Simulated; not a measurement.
# Band structure of PbO

A single layer of PbO with a square cell, 2.4 Å from its lowest to its highest nuclei, a = 4.049 Å in the plane. These bands were computed with PBE (a plane-wave cutoff of 420 eV and 7 × 7 × 1 k-points). Zero is the top of the valence band.

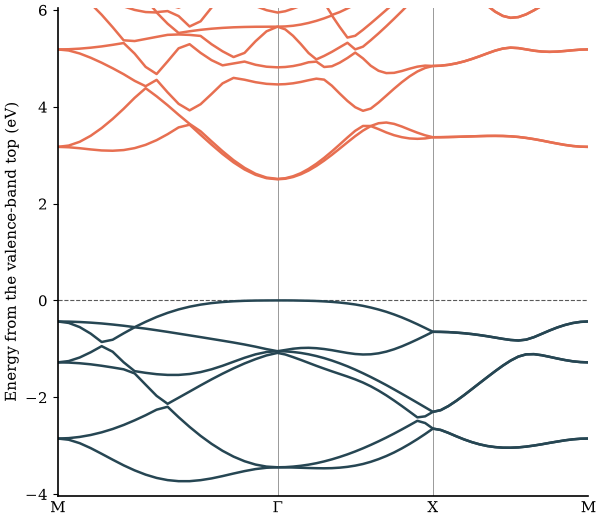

Both band edges lie at Γ on this path. The gap is 2.50 eV and direct on this path, to within 0.01 eV. The uppermost set of filled bands, six in number, spans 3.7 eV on these lines. Gaps from PBE tend to fall short of measured ones, often by a third or more. Spin–orbit coupling is left out.

The run (SCF and bands, PBE, PbO, 4 atoms, k-mesh 7×7×1, cutoff 420 eV) took 2.2 s on 4 threads of Intel Xeon 6975P-C (Granite Rapids), shared host.
